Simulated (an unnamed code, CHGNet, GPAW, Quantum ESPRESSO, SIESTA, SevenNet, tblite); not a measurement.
# Running P3N5 (Imm2) (96 atoms) with SIESTA

How do the settings of SIESTA change the result for P3N5 (Imm2) (96 atoms)? A plane-wave run serves as the yardstick.

Method: the method is named at each step, in SIESTA 5.4.2.

**1. Set-up**

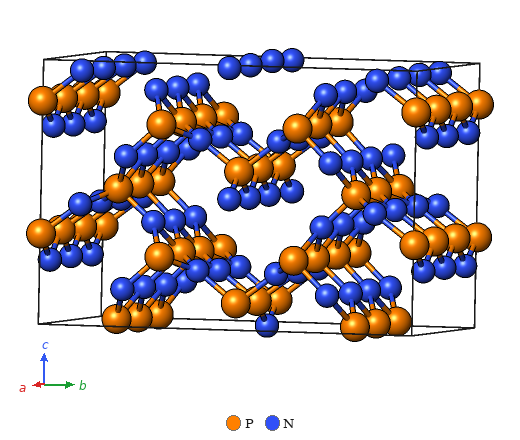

Start, viewed slightly off an axis; phosphorus orange, nitrogen blue. Bonds to atoms that aren't drawn are left out. Some periodic images of atoms are drawn too.

The cell holds 96 atoms: 36 P and 60 N. Its edges and angles: a = 7.839 Å, b = 12.872 Å, c = 8.801 Å, α = 90.0°, β = 90.0°, γ = 90.0°. It derives from P3N5 (Imm2), repeated 3×1×2. P3N5, space group Imm2, structure from the Crystallography Open Database, 3 x 1 x 2 conventional cells; positions as listed. Then every atom was moved at random, 0.02 Å r.m.s. a Cartesian component.

The yardstick, on the same geometry:

```
method                                           : Kohn-Sham DFT, PBE, SSSP efficiency 1.3.0 pseudopotentials, plane waves (Quantum ESPRESSO 7.5); sssp-pbe-1.3.0-efficiency, cutoffs 60/480 Ry, Γ point
r.m.s. force component                           : 1.312 eV/Å
longest force                                    : 3.931 eV/Å
pressure                                         : 7.996 GPa
gap (highest filled to lowest empty level) : 2.542 eV
time                                             : 3.7 min on 4 MPI ranks of Arm Neoverse V2, shared host
CPU time                                         : 15 min
```

**2. PBE, DZP, shift 0.01 Ry, mesh 500 Ry**

Method: Kohn-Sham DFT, PBE, PseudoDojo 0.4.1 norm-conserving pseudopotentials (converted to PSML), numerical atomic orbitals (DZP), diagonalisation.

The .psml files are PseudoDojo norm-conserving potentials that we converted to this format, checked against plane waves on the same files for H, C, O, Si, Ge and Ca alone.

input.fdf reads:

```
SystemLabel cell
NumberOfAtoms 96
NumberOfSpecies 2
%block ChemicalSpeciesLabel
  1 15 P
  2 7 N
%endblock ChemicalSpeciesLabel
LatticeConstant 1.0 Ang
%block LatticeVectors
  7.83930 0.00000 0.00000
  0.00000 12.87210 0.00000
  0.00000 0.00000 8.80060
%endblock LatticeVectors
PAO.BasisSize DZP
PAO.EnergyShift 0.01 Ry
XC.Functional GGA
XC.Authors PBE
MeshCutoff 500 Ry
%block kgrid_Monkhorst_Pack
  1 0 0 0.0
  0 1 0 0.0
  0 0 1 0.0
%endblock kgrid_Monkhorst_Pack
SolutionMethod diagon
OccupationFunction FD
ElectronicTemperature 580 K
SCF.Mixer.Method Pulay
SCF.Mixer.Weight 0.05
SCF.Mixer.History 8
SCF.Mix Hamiltonian
MaxSCFIterations 300
SCF.DM.Tolerance 1e-04
SCF.H.Tolerance 1.0e-3 eV
WriteForces T
Write.HirshfeldPop T
Write.VoronoiPop T
Write.DM F
Write.H F
XML.Write F
AtomicCoordinatesFormat Fractional
%block AtomicCoordinatesAndAtomicSpecies
  0.99881 0.32021 0.26868 1
  0.00218 0.68041 0.26958 1
  0.16772 0.81976 0.02129 1
  0.16417 0.18182 0.01962 1
  0.00264 0.00269 0.34261 1
  0.16467 0.49899 0.08881 1
  0.16538 0.39460 0.20852 2
  0.16643 0.60650 0.21281 2
  0.00025 0.89467 0.45687 2
  0.99612 0.10473 0.45742 2
  0.16904 0.99994 0.23908 2
  0.99641 0.50384 0.49418 2
  0.00110 0.22321 0.14228 2
  0.00410 0.77179 0.14171 2
  0.16869 0.72593 0.39125 2
  0.16414 0.27365 0.39124 2
  0.99935 0.31854 0.76830 1
  0.99443 0.68223 0.76864 1
  0.16742 0.81960 0.52249 1
  0.16661 0.17929 0.52320 1
  0.99916 0.99986 0.84407 1
  0.16756 0.50106 0.59563 1
  0.16540 0.39225 0.71140 2
  0.16734 0.60620 0.71164 2
  0.00373 0.89394 0.95892 2
  0.00231 0.10370 0.96274 2
  0.16614 0.00021 0.74240 2
  0.00450 0.49841 0.98987 2
  0.99943 0.22544 0.64419 2
  0.99963 0.77302 0.64146 2
  0.16549 0.72350 0.88905 2
  0.16715 0.27390 0.89241 2
  0.34055 0.31743 0.27149 1
  0.33090 0.68096 0.27232 1
  0.49816 0.81940 0.02337 1
  0.49362 0.18100 0.01840 1
  0.33345 0.00042 0.34881 1
  0.49994 0.49964 0.09492 1
  0.49735 0.39659 0.20743 2
  0.49986 0.60759 0.21005 2
  0.33029 0.89460 0.46506 2
  0.33134 0.10288 0.45883 2
  0.49811 0.99944 0.24247 2
  0.34095 0.49974 0.49170 2
  0.33226 0.22687 0.13953 2
  0.33316 0.77140 0.14120 2
  0.50055 0.72477 0.39459 2
  0.50030 0.27400 0.38795 2
  0.33584 0.31667 0.77125 1
  0.33245 0.68124 0.77345 1
  0.49932 0.81599 0.52158 1
  0.50122 0.17920 0.52482 1
  0.32800 0.99922 0.84627 1
  0.50283 0.49857 0.59632 1
  0.49868 0.39498 0.71170 2
  0.50435 0.60283 0.71215 2
[... 36 atom lines left out ...]
  0.66704 0.22313 0.64134 2
  0.66921 0.77413 0.63792 2
  0.83343 0.72904 0.89243 2
  0.83163 0.27508 0.89143 2
%endblock AtomicCoordinatesAndAtomicSpecies
```

Command:

```sh
$ OMP_NUM_THREADS=1 mpirun -np 4 siesta < input.fdf > output.txt
```

Output:

```text
Version         : 5.4.2
reinit: System Name:
reinit: System Label: cell
initatom: Reading input for the pseudopotentials and atomic orbitals ----------
Species number:   1 Atomic number:   15 Label: P
Species number:   2 Atomic number:    7 Label: N
Ground state valence configuration (from tables):   3s02  3p03  3d00  4f00
Ground state valence configuration (from tables):   2s02  2p03  3d00  4f00
---- Processing specs for species: P
GGA--PBE XC_GGA_X_PBE--XC_GGA_C_PBE pb
---- Processing specs for species: N
GGA--PBE XC_GGA_X_PBE--XC_GGA_C_PBE pb
P pseudopotential only contains V_ls up to l=2 -- lmxkb reset.
N pseudopotential only contains V_ls up to l=1 -- lmxkb reset.
Using PAO.SplitTailNorm
%block ChemicalSpeciesLabel
    1   15 P                       # Species index, atomic number, species label
    2    7 N                       # Species index, atomic number, species label
%endblock ChemicalSpeciesLabel
%block PAO.Basis                 # Define Basis set
P                     2                    # Species label, number of l-shells
 n=3   0   2                         # n, l, Nzeta
   4.859      3.414
   1.000      1.000
 n=3   1   2 P   1                   # n, l, Nzeta, Polarization, NzetaPol
   6.081      4.321
   1.000      1.000
N                     2                    # Species label, number of l-shells
 n=2   0   2                         # n, l, Nzeta
   3.944      2.617
   1.000      1.000
 n=2   1   2 P   1                   # n, l, Nzeta, Polarization, NzetaPol
   4.781      3.167
   1.000      1.000
%endblock PAO.Basis
coor:   Atomic-coordinates input format  =     Fractional
siesta: System type = bulk
initatomlists: Number of atoms, orbitals, and projectors:     96  1248  1128
siesta: ******************** Simulation parameters ****************************
Total number of electrons:   480.000000
Total ionic charge:   480.000000
 Kpoints in:            1 . Kpoints trimmed:            1
siesta: k-grid: Number of k-points = 1
siesta: k-points from Monkhorst-Pack grid
siesta: k-cutoff (effective) =     3.920 Ang
siesta: k-point supercell and displacements
siesta: k-grid:     1     0     0      0.000
siesta: k-grid:     0     1     0      0.000
siesta: k-grid:     0     0     1      0.000
                     ====================================
                        Single-point calculation
                     ====================================
outcell: Unit cell vectors (Ang):
        7.839300    0.000000    0.000000
        0.000000   12.872100    0.000000
        0.000000    0.000000    8.800600
outcell: Cell vector modules (Ang)   :    7.839300   12.872100    8.800600
outcell: Cell angles (23,13,12) (deg):     90.0000     90.0000     90.0000
outcell: Cell volume (Ang**3)        :    888.0532
Gamma-point calculation with multiply-connected orbital pairs
Gamma-point calculation with multiply-connected orbital pairs
Folding of H and S implicitly performed
Folding of H and S implicitly performed
new_DM -- step:     1
Initializing Density Matrix...
Attempting to read DM from file... Failed...
DM filled with atomic data:
InitMesh: MESH = 108 x 180 x 120 = 2332800
InitMesh: Mesh cutoff (required, used) =   500.000   513.854 Ry
stepf: Fermi-Dirac step function
        iscf     Eharris(eV)        E_KS(eV)     FreeEng(eV)     dDmax    Ef(eV) dHmax(eV)
   scf:    1   -23055.616565   -23606.221836   -23606.221836  1.627686 -4.524811  7.946861
   scf:    2   -23645.212619   -23626.105726   -23626.105726  0.014976 -4.478670  6.829045
   scf:    3   -23720.830022   -23692.908993   -23692.908993  0.116879 -3.320234  1.395831
   scf:    4   -23692.179891   -23692.583163   -23692.583163  0.005355 -3.318619  1.666877
   scf:    5   -23693.918771   -23693.775588   -23693.775588  0.020598 -3.319982  0.384289
   scf:    6   -23693.869150   -23693.825892   -23693.825892  0.005037 -3.330289  0.236568
[...]
scf:   13   -23693.867633   -23693.867619   -23693.867619  0.000231 -3.367139  0.001635
   scf:   14   -23693.867622   -23693.867620   -23693.867620  0.000024 -3.367114  0.001443
   scf:   15   -23693.867624   -23693.867623   -23693.867623  0.000059 -3.366941  0.000773
SCF Convergence by DM+H criterion
max |DM_out - DM_in|         :     0.0000594096
max |H_out - H_in|      (eV) :     0.0007729467
SCF cycle converged after 15 iterations
Using DM_out to compute the final energy and forces
siesta: E_KS(eV) =           -23693.8676
siesta: E_KS - E_eggbox =    -23693.8676
siesta: Atomic forces (eV/Ang):
     1    1.266890   -1.664275    2.593340
     2   -0.504207    0.983650    3.022527
     3   -0.794730   -2.529047    2.069269
     4    0.433963    0.360881    2.748875
     5   -1.228964   -1.594021   -1.011532
     6    1.985202    0.212951    3.143250
[...]
94   -0.256190    0.483026   -0.029011
    95   -0.124179   -2.821717   -2.621129
    96    0.663822    1.466353   -1.679623
----------------------------------------
   Tot    0.003149    0.001094   -0.000331
----------------------------------------
   Max    3.741497
   Res    1.388689    sqrt( Sum f_i^2 / 3N )
----------------------------------------
   Max    3.741497    constrained
Stress tensor Voigt[x,y,z,yz,xz,xy] (kbar):     -200.67     -114.07      -54.13       -4.37      -14.49       -4.32
(Free)E + p*V (eV/cell)   -23625.7142
Target enthalpy (eV/cell)   -23693.8676
siesta: Program's energy decomposition (eV):
siesta: Ebs     =     -6465.589418
siesta: Eions   =     40104.807431
siesta: Ena     =      9682.194386
siesta: Ekin    =     14824.179807
siesta: Enl     =      -882.903365
siesta: DEna    =       -47.544897
siesta: DUscf   =        45.820220
siesta: Ex      =     -6599.026313
siesta: Ec      =      -611.780029
siesta: Exc     =     -7210.806342
siesta: Eharris =    -23693.867624
siesta: Etot    =    -23693.867623
siesta: FreeEng =    -23693.867623
siesta: Final energy (eV):
siesta:  Band Struct. =   -6465.589418
siesta:       Kinetic =   14824.179807
siesta:       Hartree =    4929.954494
siesta:         Exch. =   -6599.026313
siesta:         Corr. =    -611.780029
siesta:   Exch.-corr. =   -7210.806342
siesta:  Ion-electron =  -23147.747156
siesta:       Ion-ion =  -13089.448426
siesta:         Total =  -23693.867623
siesta:         Fermi =      -3.366941
siesta: Stress tensor (static) (eV/Ang**3):
siesta:    -0.125251   -0.002695   -0.009043
siesta:    -0.002695   -0.071199   -0.002729
siesta:    -0.009043   -0.002729   -0.033785
siesta: Cell volume =        888.053176 Ang**3
siesta: Pressure (static):
siesta:                Solid            Molecule  Units
siesta:           0.00083586          0.00067272  Ry/Bohr**3
siesta:           0.07674473          0.06176659  eV/Ang**3
siesta:         122.95861070         98.96099300  kBar
    Orbital volume contribution        =          34.432345 eV
    (Free)E + p_basis*V_orbitals       =      -23659.435278 eV
    (Free)Eharris+ p_basis*V_orbitals  =      -23659.435279 eV
Hirshfeld Atomic Populations:
Atom #   charge [q] valence [e]  Species
     1     0.363601    4.636399  P
     2     0.364166    4.635834  P
     3     0.364818    4.635182  P
     4     0.364978    4.635022  P
     5     0.353507    4.646493  P
     6     0.358648    4.641352  P
     7    -0.205386    5.205386  N
     8    -0.197076    5.197076  N
     9    -0.202608    5.202608  N
    10    -0.187322    5.187322  N
    11    -0.264670    5.264670  N
    12    -0.274559    5.274559  N
[...]
--------------------
 Total    -0.000004
Voronoi Atomic Populations:
Atom #   charge [q] valence [e]  Species
[...]
84     0.466784    4.533216  P
    85     0.461824    4.538176  P
    86     0.472798    4.527202  P
[...]
94    -0.280733    5.280733  N
    95    -0.278725    5.278725  N
    96    -0.277479    5.277479  N
--------------------
 Total    -0.000004
```

Hardware: 4 MPI ranks of Arm Neoverse V2, shared host.

Banners, paths, timers and routine set-up lines are dropped from the logs unmarked, and long logs keep their key lines alone; longer cuts are marked.

Against the reference:

- r.m.s. force component: 1.389 eV/Å
- r.m.s. difference of force components: 153.8 meV/Å
- longest difference of force vectors: 473.3 meV/Å
- force difference over r.m.s. force: 11.72 %
- slope of forces against the reference's: 1.053
- correlation of force components: 0.9951
- gap (highest filled to lowest empty level): 2.349 eV
- gap difference: -0.1931 eV
- pressure: 12.3 GPa
- pressure difference: 4.3 GPa

This run lies far from the reference in forces at the same functional.

Length of the force difference by element (eV/Å):

| element | atoms | mean | most |
| --- | --- | --- | --- |
| N | 60 | 0.22 | 0.47 |
| P | 36 | 0.26 | 0.41 |

Levels nearest the highest filled one (eV from it): -1.25, -1.22, -1.14, -1.13, -0.92, -0.89, -0.85, -0.78, -0.70, -0.54, -0.41, 0.00, 2.35, 2.53, 2.57, 2.60, 2.76, 2.85, 3.00, 3.09, 3.23, 3.26, 3.33, 3.37.

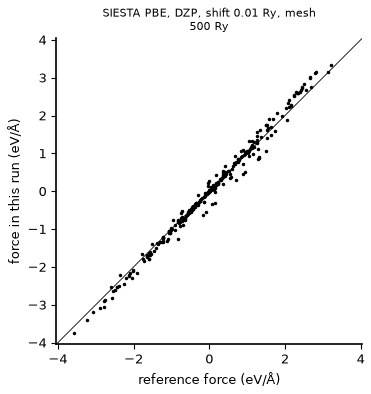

Force components against those of the reference; the line marks equality.

Local excerpt of 9 atoms (numbers count through the whole input) about N27, which has 2 bonded neighbours where the commonest count for N is 3; x, y, z are measured from there.

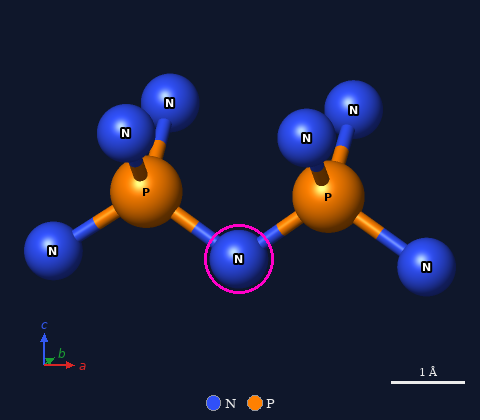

The atoms of the table, within 2.7 Å (arrows a, b, c point along x, y, z); some may hide others; the central atom is ringed.

| atom | x | y | z | distance (Å) | bonds | Hirshfeld charge (e) | Fx | Fy | Fz (eV/Å) |
| --- | --- | --- | --- | --- | --- | --- | --- | --- | --- |
| N27 | 0.00 | 0.00 | 0.00 | 0.00 | 2 | -0.26 | -0.47 | 0.03 | -0.55 |
| P53 | 1.27 | -0.01 | 0.91 | 1.56 | 4 | 0.37 | 3.34 | 0.34 | -0.91 |
| P21 | -1.31 | 0.00 | 0.89 | 1.59 | 4 | 0.37 | -0.39 | 0.09 | 0.46 |
| N91 | -2.63 | 0.02 | 0.02 | 2.63 | 2 | -0.27 | 1.06 | -0.17 | -0.35 |
| N59 | 2.65 | -0.01 | -0.02 | 2.66 | 2 | -0.28 | -3.74 | -0.06 | 0.51 |
| N25 | -1.27 | -1.37 | 1.91 | 2.67 | 3 | -0.19 | -1.11 | 1.34 | -0.43 |
| N26 | -1.28 | 1.33 | 1.94 | 2.68 | 3 | -0.20 | -0.66 | -1.33 | -0.98 |
| N57 | 1.28 | -1.37 | 1.93 | 2.69 | 3 | -0.19 | 0.97 | 1.62 | -0.69 |
| N58 | 1.31 | 1.35 | 1.93 | 2.69 | 3 | -0.19 | -0.79 | -1.83 | -1.04 |

Forces lie 12 % from the reference's.

**3. PBE, DZP, shift 0.04 Ry, mesh 500 Ry**

Method: Kohn-Sham DFT, PBE, PseudoDojo 0.4.1 norm-conserving pseudopotentials (converted to PSML), numerical atomic orbitals (DZP), diagonalisation.

Changes to input.fdf since step 2:

```diff
@@ -14,3 +14,3 @@
 PAO.BasisSize DZP
-PAO.EnergyShift 0.01 Ry
+PAO.EnergyShift 0.04 Ry
 XC.Functional GGA
```

Command:

```sh
$ OMP_NUM_THREADS=1 mpirun -np 2 siesta < input.fdf > output.txt
```

Output:

```text
Version         : 5.4.2
reinit: System Name:
reinit: System Label: cell
initatom: Reading input for the pseudopotentials and atomic orbitals ----------
Species number:   1 Atomic number:   15 Label: P
Species number:   2 Atomic number:    7 Label: N
Ground state valence configuration (from tables):   3s02  3p03  3d00  4f00
[... lines left out ...]
        iscf     Eharris(eV)        E_KS(eV)     FreeEng(eV)     dDmax    Ef(eV) dHmax(eV)
[... lines left out ...]
SCF Convergence by DM+H criterion
[... lines left out ...]
SCF cycle converged after 15 iterations
[... lines left out ...]
   Max    3.710655
[... lines left out ...]
   Max    3.710655    constrained
Stress tensor Voigt[x,y,z,yz,xz,xy] (kbar):      -67.10       45.96      127.52       -4.40      -14.83       -4.02
[... lines left out ...]
siesta: FreeEng =    -23663.229011
[... lines left out ...]
siesta:         Fermi =      -1.027596
[... lines left out ...]
siesta:          -0.02213235         -0.03874686  eV/Ang**3
siesta:         -35.45993083        -62.07931023  kBar
    Orbital volume contribution        =          19.417644 eV
    (Free)E + p_basis*V_orbitals       =      -23643.811367 eV
    (Free)Eharris+ p_basis*V_orbitals  =      -23643.811368 eV
Hirshfeld Atomic Populations:
Atom #   charge [q] valence [e]  Species
     1     0.300779    4.699221  P
     2     0.300844    4.699156  P
     3     0.301307    4.698693  P
[...]
7    -0.166815    5.166815  N
     8    -0.154230    5.154230  N
     9    -0.163171    5.163171  N
[...]
--------------------
 Total     0.000031
Voronoi Atomic Populations:
Atom #   charge [q] valence [e]  Species
[...]
85     0.459460    4.540540  P
    86     0.470318    4.529682  P
[...]
95    -0.282416    5.282416  N
    96    -0.286362    5.286362  N
--------------------
 Total     0.000031
```

Compared with the plane-wave run:

```yaml
r_m_s_force_component: 1.378 eV/Å
r_m_s_difference_of_force_components: 157 meV/Å
longest_difference_of_force_vectors: 524.2 meV/Å
force_difference_over_r_m_s_force: 11.96 %
slope_of_forces_against_the_reference_s: 1.045
correlation_of_force_components: 0.9944
spacing_of_highest_filled_and_lowest_empty_level: 2.462 eV
gap_difference: -0.0796 eV
pressure: -3.546 GPa
pressure_difference: -11.54 GPa
```

This is a coarse setting, run to see what it loses.

Against the first run (12 %), the force difference from the reference is 12 %.

**4. The ladder**

Differences are against the plane-wave reference, forces as r.m.s. over components; share is that over the reference's r.m.s. force, slope the least-squares factor from reference forces to these. Total energies of different programs have different zeros and aren't compared.

| run | Δ force, r.m.s. (meV/Å) | share (%) | slope | Δ pressure (GPa) | Δ gap (eV) | cores | CPU time | memory (GiB) |
| --- | --- | --- | --- | --- | --- | --- | --- | --- |
| reference | - | - | - | - | - | 4 | 15 min | 3.2 |
| SIESTA PBE, DZP, shift 0.01 Ry, mesh 500 Ry | 154 | 11.7 | 1.053 | 4.30 | -0.193 | 4 | - | - |
| SIESTA PBE, DZP, shift 0.04 Ry, mesh 500 Ry (coarse) | 157 | 12.0 | 1.045 | -11.5 | -0.0796 | 2 | - | - |

Rows marked coarse were listed beforehand as settings not expected to be converged; some can still land near the reference.

CPU time is summed over cores on a shared host, where runs went side by side, so it is rough. Memory under MPI is the largest rank's times the ranks.

**5. What came out**

```
nearest in forces : a tie at 12 % of 2 runs: SIESTA PBE, DZP, shift 0.01 Ry, mesh 500 Ry; SIESTA PBE, DZP, shift 0.04 Ry, mesh 500 Ry (coarse)
```

What this shows: The PBE run in local orbitals, coarse settings apart, differs by 12 % (SIESTA PBE, DZP, shift 0.01 Ry, mesh 500 Ry); basis, grid and potentials can all enter. Runs with settings chosen to be coarse differ by 12 % (SIESTA PBE, DZP, shift 0.04 Ry, mesh 500 Ry), their programs' other errors included. Of the electronic-structure runs, SIESTA PBE, DZP, shift 0.01 Ry, mesh 500 Ry is among the nearest, at 12 %; its pressure misses by +4.3 GPa. At the same functional, gaps differ from the reference's 2.54 eV by between -0.19 and -0.08 eV. These are spacings on the run's k-points, which needn't hold the band edges. In pressure, SIESTA PBE, DZP, shift 0.04 Ry, mesh 500 Ry misses by -11.5 GPa, at the same functional. The reference's pressure holds the uncorrected Pulay stress of its 60 Ry basis, so small pressure differences, and their order, may be the reference's own error. The reference's stress is far from hydrostatic: its diagonal is 14.1, 7.7, 2.2 GPa, compression counted positive. The reference's pressure of 8.0 GPa belongs to a cell and atoms that aren't relaxed at this level. The electronic-structure runs sample only Γ, in a cell whose shortest periodic width is 8 Å.

[Also dropped from logs without a mark: logging warnings of Python, and SIESTA's first energy breakdown and zero terms.]

[Logs are printed without paths, hosts, clocks, repeated set-up lines and the standing remarks that a program may print on its own settings, such as how far it seeks lower states.]

[Hosts, paths, dates, database ids (printed as entryN), source tags and the programs' standing remarks are cut or masked in the printed files.]
